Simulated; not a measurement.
# The crystal structure of K₃SO₄F

K₃SO₄F (space group I4/mcm, No. 140); a = 7.223 Å and c = 10.876 Å. The picture shows the structure after relaxing cell and atoms with PBEsol.

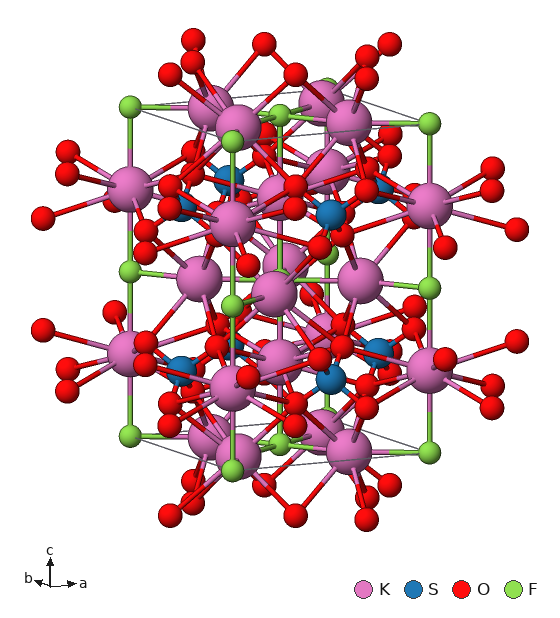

Atoms beyond the cell are drawn where they complete the neighbours of those inside.

**By how many O atoms is S surrounded, and in which shape?** Four O, at the corners of a tetrahedron, 1.49 Å away.

**And seen from F: to which atoms is it bound?** To six K.

The run says nothing on whether this crystal structure is the stable one.

The run (cell relaxation, PBEsol, K3SO4F, 18 atoms, k-mesh 5×5×5, cutoff 420 eV) took 3.3 min on 1 thread of Arm Neoverse V2, shared host.
